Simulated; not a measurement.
## Single-point calculation of CHBBr (charge −1)

System: CHBBr, charge −1, SMILES [CH-]=BBr.
Method: RKS B3LYP-D4/def2-TZVPPD.

The geometry is a minimum found at another level. The geometry comes from this level: PBE0-D4/def2-TZVPD.

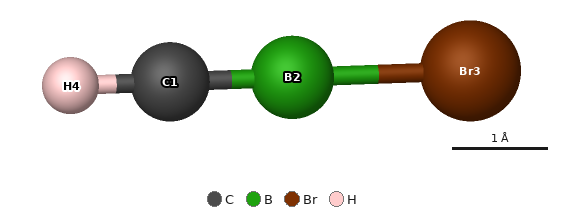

**Figure 1.** The structure as given in the input (ball-and-stick view, seen at a tilt; atoms are numbered from 1 in the order of the input). Bond lengths as drawn: B–Br 1.91 Å, B–C 1.31 Å and C–H 1.07 Å.

### Input file
```yaml
crystal:
  periodic: [false, false, false]
  atoms:
    - {symbol: C, position_ang: [-0.445663, 0.568313, -0.480731]}
    - {symbol: B, position_ang: [0.228824, -0.291683, 0.247196]}
    - {symbol: Br, position_ang: [1.211670, -1.545262, 1.308105]}
    - {symbol: H, position_ang: [-0.994831, 1.268622, -1.074570]}
basis:
  gaussian: {orbitals: "def2-TZVPPD.json"}
total_charge: -1
hamiltonian: {xc: {name: B3LYP}, dispersion: d4}
```

Launched with:
```bash
dft run in.yaml --threads 2 --pin off --events-out ev --progress --plain --max-ram 4352MiB
```

### Output
```
Functional definition: B3LYP
  name "B3LYP"
  cite "Stephens, Devlin, Chabalowski & Frisch, J. Phys. Chem. 98, 11623 (1994) doi:10.1021/j100096a001"
  cite "Becke, Phys. Rev. A 38, 3098 (1988) doi:10.1103/PhysRevA.38.3098"
  cite "Lee, Yang & Parr, Phys. Rev. B 37, 785 (1988) doi:10.1103/PhysRevB.37.785"
  cite "Vosko, Wilk & Nusair, Can. J. Phys. 58, 1200 (1980) doi:10.1139/p80-159"
  parameter a0 = 0.2
  parameter ax = 0.72
  parameter ac = 0.81
  exchange = (1 - a0 - ax)*slater_x + ax*b88_x + a0*exact_x
  correlation = (1 - ac)*vwn_rpa_c + ac*lyp_c
854 factors; their error is unknown
mean field evaluation 1: about -71766.8505 eV, gradient 6.3e1 eV
mean field evaluation 2: about -71672.4144 eV, gradient 1.2e2 eV
mean field evaluation 4: about -71775.0071 eV, gradient 2.3e1 eV
mean field evaluation 8: about -71776.7142 eV, gradient 9.9e-2 eV
mean field evaluation 16: about -71776.9665 eV, gradient 5.5e-5 eV
mean field -71776.96649126 eV, -2637.7548663786 hartree, gradient 5.5e-5 eV, S^2 0.000000; 0 other end points of the search recorded, 0 dependent functions left out
reference -71776.96671888 eV, -2637.7548747436 hartree; 24, 24 occupied and 124, 124 virtual orbitals, 854 factors
Total energy: -71777.10432630 eV, -2637.7599317227 hartree
```

### Key numbers

```json
{"quantity": "outcome", "value": "converged"}
{"quantity": "total energy", "value": "−71777.1043 eV"}
{"quantity": "mean-field energy", "value": "−71776.9667 eV"}
{"quantity": "dispersion energy", "value": "−0.1376 eV"}
{"quantity": "SCF solution under orbital rotations", "value": "stable"}
{"quantity": "hardware", "value": "2 threads of Intel Xeon @ 2.90GHz, 11 GiB of memory available, shared host"}
{"quantity": "wall time", "value": "2.1 s (CPU time 3.9 s)"}
{"quantity": "peak memory", "value": "0.29 GiB"}
```
